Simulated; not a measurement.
Single-point calculation of CH₄BClSi

The run: single-point calculation of CH₄BClSi, SMILES C[SiH]=BCl. Method and program: RKS r2SCAN-D4/def2-TZVPP.

The geometry is a minimum found at another level. The geometry comes from this level: PBE0-D4/def2-TZVP.

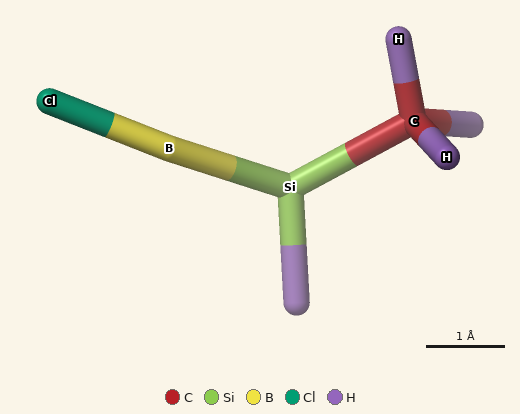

The structure as given in the input (stick view, seen at a tilt). Bond lengths as drawn: B–Cl 1.68 Å, B–Si 1.86 Å, C–H 1.09 Å, C–Si 1.88 Å and H–Si 1.49 Å.

### Input file
```yaml
crystal:
  periodic: [false, false, false]
  atoms:
    - {symbol: C, position_ang: [-0.142684, 1.129198, 0.620339]}
    - {symbol: Si, position_ang: [0.548854, -0.126466, -0.603158]}
    - {symbol: B, position_ang: [-0.339869, -1.749802, -0.749637]}
    - {symbol: Cl, position_ang: [-1.217447, -3.041360, -1.377005]}
    - {symbol: H, position_ang: [0.204859, 0.932600, 1.635550]}
    - {symbol: H, position_ang: [0.170028, 2.135193, 0.333309]}
    - {symbol: H, position_ang: [-1.233428, 1.100835, 0.610669]}
    - {symbol: H, position_ang: [2.009687, -0.380198, -0.470066]}
basis:
  gaussian: {orbitals: def2-TZVPP}
hamiltonian: {xc: r2scan, dispersion: d4}
```

Run on 2 threads of Intel Xeon, 31 GiB of memory available, shared host.

Run as:
```bash
dft run in.yaml --threads 2 --pin off --events-out ev --progress --plain --max-ram 4352MiB
```

### Output
```
Functional definition: r2SCAN
  name "r2SCAN"
  cite "Furness, Kaplan, Ning, Perdew & Sun, J. Phys. Chem. Lett. 11, 8208 (2020) doi:10.1021/acs.jpclett.0c02405"
  cite "Furness, Kaplan, Ning, Perdew & Sun, J. Phys. Chem. Lett. 11, 9248 (2020) doi:10.1021/acs.jpclett.0c03077"
  parent r2scan
  parameter k0 = 0.174
  parameter k1 = 0.065
  parameter a1 = 4.9479
  exchange = r2scan_x(k0 = k0, k1 = k1, a1 = a1)
  correlation = r2scan_c
1167 factors; their error is unknown
mean field evaluation 1: about -22167.4816 eV, gradient 5.8e1 eV
mean field evaluation 2: about -22154.5381 eV, gradient 8.2e1 eV
mean field evaluation 4: about -22174.8480 eV, gradient 1.7e1 eV
mean field evaluation 8: about -22175.9889 eV, gradient 2.8e-1 eV
mean field evaluation 16: about -22175.9557 eV, gradient 8.3e-4 eV
mean field -22175.95572995 eV, -814.9513416730 hartree, gradient 5.7e-5 eV, S^2 0.000000; 0 other end points of the search recorded, 0 dependent functions left out
reference -22175.95574219 eV, -814.9513421227 hartree; 23, 23 occupied and 179, 179 virtual orbitals, 1167 factors
Total energy: -22175.99882890 eV, -814.9529255303 hartree
```

### Key numbers

- outcome: converged
- total energy: −22175.9988 eV
- mean-field energy: −22175.9557 eV
- dispersion energy: −0.0431 eV
- SCF solution under orbital rotations: stable
- wall time: 2.1 s (CPU time 3.9 s)
- peak memory: 0.26 GiB
